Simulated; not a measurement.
HfS$_{2}$: phonon calculation

- system: HfS$_{2}$ (P-3m1, 3 atoms in the cell)
- method: DFT, LDA, PAW with the program's default frozen-core files, scalar-relativistic; harmonic phonons by finite displacements, no spin polarisation

The structure derives from a Materials Project entry. It belongs to a series of runs on one base structure; here: zone-centre phonons by PAW under 7 GPa.

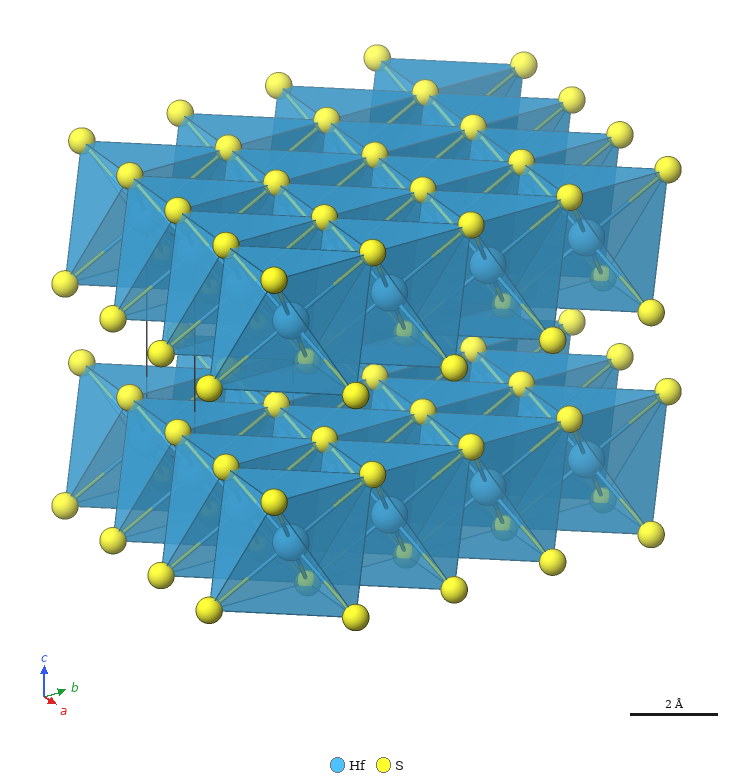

Figure 1. The input geometry (polyhedral view of the cell of the calculation, repeated 3 × 3 × 1, seen slightly off an axis; polyhedra are completed across the faces of the cell).

Summary:

| quantity | value |
| --- | --- |
| outcome | converged |
| space group (tolerance 0.01 Å) | P-3m1 (164) |
| electrons treated | 38 |
| free energy | −17220.5401 eV |
| Fermi energy | 12.640 eV |
| largest force (length of the vector) | 0.001 eV/Å |
| hardware | 1 thread of Intel Xeon (Sapphire Rapids), 64 GiB of memory available, shared host |
| wall time | 9.7 s |
| peak memory | 0.42 GiB |

Notes:

Warnings of the run: filled and empty bands overlap. Spin–orbit coupling is left out, which matters for Hf.

The input:
```yaml
crystal:
  lattice:
    - [3.46806634744, 0.0, 0.0]
    - [-1.73403317372, 3.00343355889, 0.0]
    - [0.0, 0.0, 5.3154794886]
  atoms:
    - { symbol: Hf, position: [0.0, 0.0, 0.0] }
    - { symbol: S, position: [0.666666666667, 0.333333333333, 0.724906375189] }
    - { symbol: S, position: [0.333333333333, 0.666666666667, 0.275093624811] }
kpoints:
  mp_grid: { grid: [6, 6, 4] }
scf:
  occupations: { method: fixed }
hamiltonian:
  xc: lda
  pseudopotentials: { kind: paw }
phonons:
  supercell: [1, 1, 1]
```

Launched with:
```bash
dft run input.yaml --threads 1 --pin off --max-ram 3072MiB --backend cpu --events-out ev --progress --plain --runs-dir out
```

Output:
```
Engine: dft, x86_64-unknown-linux-gnu
Pseudopotentials: kind: paw
Pseudopotential: Hf, paw, valence charge 26, recommended cutoff 420 eV (normal), Hf.paw
Pseudopotential: S, paw, valence charge 6, recommended cutoff 420 eV (normal), S.paw
Functional definition: SPW92
  exchange = slater_x
  correlation = pw_c
Crystal: 3 atoms, lattice volume = 55.367 Å³
Basis set: ecut = 420 eV, 1091 PW (Γ)
Bands: 23, of which v1, the nominal top of the filled ones, is band 19 counted from 1 (18 counted from 0)
Symmetry: 12 space group operations
k-points: 24 of 144
Non-local potential: Hf, projectors of the file, l = 0: 3, l = 1: 2, l = 2: 2, l = 3: 3
Non-local potential: S, projectors of the file, l = 0: 2, l = 1: 2, l = 2: 2
PAW form: soft (Blöchl's): semilocal exchange-correlation on the pseudo side does not see the compensation charge
PAW frozen core: Hf, regenerated for the run's functional, and the local potential with it (the file was generated under x = pbe(κ = 0.804, μ = 0.2195149727645171), c = pbe(β = 0.06672455060314922))
PAW frozen core: S, regenerated for the run's functional, and the local potential with it (the file was generated under x = pbe(κ = 0.804, μ = 0.2195149727645171), c = pbe(β = 0.06672455060314922))
PAW one-centre angular grid: Hf, 590 points (default); XC on 64 Gauss nodes
PAW one-centre angular grid: S, 110 points (default); XC on 64 Gauss nodes
Initial density: superposition of atomic densities (neutral atoms: chi_scale 0, normalization atom), corrected by the library's trained network
Initial wavefunctions: pseudopotential atomic-orbital guess
Functional: x = slater, c = lda
SCF iter   1: F=—  HF=-17220.544540 eV  |F-HF|=—  |Δ(HF+E_count)|=         —  Δρ=5.94e-3  dr2=2.11e-2  ethr=1.77e-3  ⟨swp⟩=4.9  Hψ=2100  notcnv=0  defer=46
preconditioner: auto → Resta (q_TF=auto, 2.562 Å⁻¹)  ε∞=6.3  [insulator: Δε(μ)=0.012 eV  Ē_g=11.859 eV  n_scr=22 (ndim 8)  ℏωp=27.3 eV  f_vac=0.010  ε∞_Penn≈6.3]
SCF iter   2: F=—  HF=-17220.540794 eV  |F-HF|=—  |Δ(HF+E_count)|=   3.75e-3  Δρ=3.01e-3  dr2=2.76e-3  ethr=5.56e-5  ⟨swp⟩=2.0  Hψ=812  notcnv=0  defer=45
SCF iter   3: F=—  HF=-17220.540311 eV  |F-HF|=—  |Δ(HF+E_count)|=   4.82e-4  Δρ=1.02e-3  dr2=3.88e-4  ethr=7.26e-6  ⟨swp⟩=2.0  Hψ=929  notcnv=0  defer=45
SCF iter   4: F=—  HF=-17220.540155 eV  |F-HF|=—  |Δ(HF+E_count)|=   1.56e-4  Δρ=3.99e-4  dr2=9.09e-5  ethr=1.02e-6  ⟨swp⟩=2.0  Hψ=956  notcnv=0  defer=20
SCF iter   5: F=—  HF=-17220.540138 eV  |F-HF|=—  |Δ(HF+E_count)|=   1.70e-5  Δρ=8.76e-5  dr2=7.87e-6  ethr=2.39e-7  ⟨swp⟩=2.7  Hψ=1015  notcnv=0
SCF iter   6: F=—  HF=-17220.540150 eV  |F-HF|=—  |Δ(HF+E_count)|=   1.12e-5  Δρ=2.15e-5  dr2=4.46e-7  ethr=2.07e-8  ⟨swp⟩=2.0  Hψ=692  notcnv=0
SCF iter   7: F=—  HF=-17220.540148 eV  |F-HF|=—  |Δ(HF+E_count)|=   2.12e-6  Δρ=3.54e-6  dr2=7.43e-9  ethr=1.17e-9  ⟨swp⟩=2.0  Hψ=703  notcnv=0
SCF iter   8: F=—  HF=-17220.540148 eV  |F-HF|=—  |Δ(HF+E_count)|=   3.27e-9  Δρ=7.01e-7  dr2=3.30e-10  ethr=1.96e-11  ⟨swp⟩=2.5  Hψ=964  notcnv=0
SCF iter   9: F=—  HF=-17220.540148 eV  |F-HF|=—  |Δ(HF+E_count)|=  1.82e-10  Δρ=1.48e-7  dr2=1.64e-11  ethr=1.00e-12  ⟨swp⟩=4.6  Hψ=2043  notcnv=0
SCF iter  10: F=-17220.540148 eV  HF=-17220.540148 eV  |F-HF|=3.64e-12  |Δ(HF+E_count)|=  3.64e-12  Δρ=4.66e-8  dr2=1.50e-12  ethr=1.00e-12  ⟨swp⟩=4.0  Hψ=1768  notcnv=0
SCF 1 converged in 10 iterations: F = -17220.540148 eV  dr2 = 1.50e-12
  greatest PAW one-centre occupation: 0.998 electrons in one spin orbital (limit 2), on the Hf atom at site 0 (counted from 0), in its partial waves of l = 3
Symmetry: 2 space group operations
k-points: 47 of 144 (time reversal used)
Initial density: handed on by an earlier stage of this run
Initial wavefunctions: those handed on with the density
iter 1 solved again at ethr=7.18e-8 eV; its pass at ethr=3.10e-3 eV (dr2=2.73e-5 eV) is discarded
SCF iter   1: F=—  HF=-17220.540134 eV  |F-HF|=—  |Δ(HF+E_count)|=         —  Δρ=3.07e-4  dr2=2.98e-5  ethr=7.18e-8  ⟨swp⟩=2.0  Hψ=5021  notcnv=0  defer=80
preconditioner: auto → Resta (q_TF=auto, 2.562 Å⁻¹)  ε∞=6.3  [insulator: Δε(μ)=0.044 eV  Ē_g=11.854 eV  n_scr=22 (ndim 8)  ℏωp=27.3 eV  f_vac=0.007  ε∞_Penn≈6.3]
SCF iter   2: F=—  HF=-17220.540128 eV  |F-HF|=—  |Δ(HF+E_count)|=   5.75e-6  Δρ=1.52e-4  dr2=6.48e-6  ethr=7.18e-8  ⟨swp⟩=2.3  Hψ=1912  notcnv=0  defer=46
SCF iter   3: F=—  HF=-17220.540118 eV  |F-HF|=—  |Δ(HF+E_count)|=   9.93e-6  Δρ=1.54e-5  dr2=6.58e-8  ethr=1.71e-8  ⟨swp⟩=2.1  Hψ=1864  notcnv=0  defer=29
SCF iter   4: F=—  HF=-17220.540120 eV  |F-HF|=—  |Δ(HF+E_count)|=   1.60e-6  Δρ=2.50e-6  dr2=4.99e-9  ethr=1.73e-10  ⟨swp⟩=2.1  Hψ=1873  notcnv=0  defer=2
SCF iter   5: F=—  HF=-17220.540120 eV  |F-HF|=—  |Δ(HF+E_count)|=  4.26e-10  Δρ=9.61e-7  dr2=5.83e-10  ethr=1.31e-11  ⟨swp⟩=3.0  Hψ=1863  notcnv=0  defer=2
SCF iter   6: F=—  HF=-17220.540120 eV  |F-HF|=—  |Δ(HF+E_count)|=  8.00e-11  Δρ=4.89e-7  dr2=1.63e-10  ethr=1.54e-12  ⟨swp⟩=2.0  Hψ=1974  notcnv=0  defer=2
SCF iter   7: F=—  HF=-17220.540120 eV  |F-HF|=—  |Δ(HF+E_count)|=  2.04e-10  Δρ=1.57e-7  dr2=1.35e-11  ethr=1.00e-12  ⟨swp⟩=2.0  Hψ=1879  notcnv=0  defer=2
SCF iter   8: F=-17220.540120 eV  HF=-17220.540120 eV  |F-HF|=7.28e-12  |Δ(HF+E_count)|=  7.28e-12  Δρ=3.05e-8  dr2=4.84e-13  ethr=1.00e-12  ⟨swp⟩=5.0  Hψ=4686  notcnv=0
SCF 2 converged in 8 iterations: F = -17220.540120 eV  dr2 = 4.84e-13
iter 1 solved again at ethr=2.42e-8 eV; its pass at ethr=3.10e-3 eV (dr2=9.18e-6 eV) is discarded
SCF iter   1: F=—  HF=-17220.540128 eV  |F-HF|=—  |Δ(HF+E_count)|=         —  Δρ=1.26e-4  dr2=1.12e-5  ethr=2.42e-8  ⟨swp⟩=3.0  Hψ=4853  notcnv=0  defer=60
preconditioner: auto → Resta (q_TF=auto, 2.562 Å⁻¹)  ε∞=6.3  [insulator: Δε(μ)=0.040 eV  Ē_g=11.853 eV  n_scr=22 (ndim 8)  ℏωp=27.3 eV  f_vac=0.007  ε∞_Penn≈6.3]
SCF iter   2: F=—  HF=-17220.540126 eV  |F-HF|=—  |Δ(HF+E_count)|=   2.07e-6  Δρ=6.88e-5  dr2=3.06e-6  ethr=2.42e-8  ⟨swp⟩=1.7  Hψ=1220  notcnv=0  defer=45
SCF iter   3: F=—  HF=-17220.540124 eV  |F-HF|=—  |Δ(HF+E_count)|=   2.12e-6  Δρ=1.14e-5  dr2=1.11e-7  ethr=8.05e-9  ⟨swp⟩=2.0  Hψ=1432  notcnv=0  defer=31
SCF iter   4: F=—  HF=-17220.540124 eV  |F-HF|=—  |Δ(HF+E_count)|=   2.91e-8  Δρ=3.52e-6  dr2=8.67e-9  ethr=2.93e-10  ⟨swp⟩=2.3  Hψ=1756  notcnv=0  defer=31
SCF iter   5: F=—  HF=-17220.540124 eV  |F-HF|=—  |Δ(HF+E_count)|=  8.80e-10  Δρ=1.84e-6  dr2=2.32e-9  ethr=2.28e-11  ⟨swp⟩=2.0  Hψ=1973  notcnv=0  defer=31
SCF iter   6: F=—  HF=-17220.540124 eV  |F-HF|=—  |Δ(HF+E_count)|=   2.35e-9  Δρ=6.38e-7  dr2=2.49e-10  ethr=6.10e-12  ⟨swp⟩=2.0  Hψ=1963  notcnv=0  defer=31
SCF iter   7: F=—  HF=-17220.540124 eV  |F-HF|=—  |Δ(HF+E_count)|=  2.18e-11  Δρ=1.32e-7  dr2=1.24e-11  ethr=1.00e-12  ⟨swp⟩=2.0  Hψ=1699  notcnv=0  defer=31
SCF iter   8: F=-17220.540124 eV  HF=-17220.540124 eV  |F-HF|=0.00e0  |Δ(HF+E_count)|=    0.00e0  Δρ=2.50e-8  dr2=4.73e-13  ethr=1.00e-12  ⟨swp⟩=5.0  Hψ=4556  notcnv=0
SCF 3 converged in 8 iterations: F = -17220.540124 eV  dr2 = 4.73e-13
iter 1 solved again at ethr=1.22e-12 eV; its pass at ethr=3.10e-3 eV (dr2=4.63e-10 eV) is discarded
SCF iter   1: F=—  HF=-17220.540122 eV  |F-HF|=—  |Δ(HF+E_count)|=         —  Δρ=9.46e-7  dr2=5.15e-10  ethr=1.22e-12  ⟨swp⟩=3.0  Hψ=5202  notcnv=0  defer=47
preconditioner: auto → Resta (q_TF=auto, 2.562 Å⁻¹)  ε∞=6.3  [insulator: Δε(μ)=0.046 eV  Ē_g=11.854 eV  n_scr=22 (ndim 8)  ℏωp=27.3 eV  f_vac=0.008  ε∞_Penn≈6.3]
SCF iter   2: F=—  HF=-17220.540122 eV  |F-HF|=—  |Δ(HF+E_count)|=  1.35e-10  Δρ=5.00e-7  dr2=1.20e-10  ethr=1.22e-12  ⟨swp⟩=2.3  Hψ=1388  notcnv=0  defer=47
SCF iter   3: F=-17220.540122 eV  HF=-17220.540122 eV  |F-HF|=3.64e-12  |Δ(HF+E_count)|=  3.27e-11  Δρ=1.01e-7  dr2=5.25e-12  ethr=1.00e-12  ⟨swp⟩=5.0  Hψ=5323  notcnv=0
SCF 4 converged in 3 iterations: F = -17220.540122 eV  dr2 = 5.25e-12
SCF converged after 10 iterations
Free energy (F): -17220.540148 eV
Harris-Foulkes:  -17220.540148 eV  (|F-HF|=3.64e-12)
Internal energy: -17220.540148 eV  (E = F + TS)
E sigma→0 (E₀):  -17220.540148 eV
Fermi energy:    12.639931 eV
--- Per-component energies (eV) ---
  E_band       = -96.842830
  E_kinetic    = 643.388576
  E_local      = -7348.294269  (includes V_loc(G=0)·N_el)
  E_nonlocal   = -1172.515232
  E_hartree    = 3411.576259
  E_xc         = -492.816041
  E_vxc        = -445.604847  (∫ρ·V_xc dr)
  E_paw        = -7823.895519  (= ΣΔE_a)
  E_vpaw       = 1403.030480  (= ΣTr[D̂ρ^β])
  E_aug_tail   = 0.000002  (compensation charges beyond the density's cutoff)
  E_ewald      = -4440.747562
  E_core_change = 2.763638  (= ΣΔE_core)
  E_smearing   = -0.000000  (= −TS)
  E_closure    = -0.000000  (closes the sum)
  Σ components = -17220.540148   (vs F -17220.540148, Δ=0.00e0)
--- Forces (eV/Å), atoms counted from 1 ---
  atom   1  Hf     0.00000000     0.00000000     0.00000000
  atom   2  S      0.00000000     0.00000000    -0.00060287
  atom   3  S      0.00000000    -0.00000000     0.00060287
  max |Σ_I F_I| component: 6.16e-32 eV/Å
--- Band table (eV; the first three rows and the last of 24) ---
  k-point 0: bands = ["-49.6994", "-18.4864", "-18.3144", "-18.3144", "-1.9909", "0.0149", "0.3020", "0.3146", "0.3146", "0.3372", "0.3372", "0.3469", "0.9049", "6.0249", "9.0192", "9.0192", "12.1275", "12.1275", "12.6399", "13.8872", "13.8872", "14.2372", "16.9683"]
  k-point 1: bands = ["-49.6994", "-18.4874", "-18.3144", "-18.3144", "-1.7327", "-0.1869", "0.3016", "0.3144", "0.3144", "0.3373", "0.3373", "0.3469", "0.5715", "6.8745", "9.0876", "9.0876", "11.1592", "11.8835", "11.8835", "13.8152", "13.8152", "14.6372", "17.5286"]
  k-point 2: bands = ["-49.6994", "-18.4884", "-18.3144", "-18.3144", "-1.1983", "-0.7810", "0.3009", "0.3143", "0.3143", "0.3374", "0.3374", "0.3469", "0.3998", "8.3875", "9.1635", "9.1635", "9.3322", "11.6555", "11.6555", "13.7406", "13.7406", "14.7334", "18.2177"]
  k-point 23: bands = ["-49.6844", "-18.5411", "-18.5411", "-18.4097", "-0.0365", "-0.0365", "0.3057", "0.3222", "0.3254", "0.3254", "0.3385", "0.5502", "0.5502", "7.5015", "7.5015", "8.1419", "8.8980", "10.0691", "10.0691", "14.9720", "15.0529", "15.0529", "19.0485"]
--- Phonons: 3 displaced members + reference (amplitude 0.0025 Å, Σ member SCF iterations 19) ---
  symmetry images taken by strict's conditions (phonons.symmetry_images: auto; settled by a core's charge or kinetic-energy density on sites where symmetry forbids the force that would show it, while other sites can bear one)
  ASR residual: 4.124e-4 → 0.000e0 eV/Å²; symmetrization residual: 2.492e-4 eV/Å²
  largest component of a force at the reference: 6.0e-4 eV/Å
  ASR residual per site (eV/Å²): 4.12e-4 9.76e-5 9.76e-5
  Γ frequencies (cm⁻¹): 0.00 0.00 0.00 155.51 155.51 275.65 275.65 324.25 367.93
  density of states and harmonic sums: on the 20×20×12 q-mesh, interpolated from the force constants of a 1×1×1 supercell (no non-analytic term)
  largest difference from the sums on the solved wave vectors: F 5.38e-1 eV, S 7.96e-4 and C_V 2.58e-4 eV/K
  zero-point energy: 0.111631 eV/cell   skipped modes (ω ≤ 0): 3   left out of the sums: 6.94e-5 of the cell's modes: C_V's classical limit lies that fraction below 3 k_B per atom; for a crystal, a wire or a layer, F and S can be off by more, and a phonons.interpolated_qmesh denser along its periods is the remedy for the sampling
```
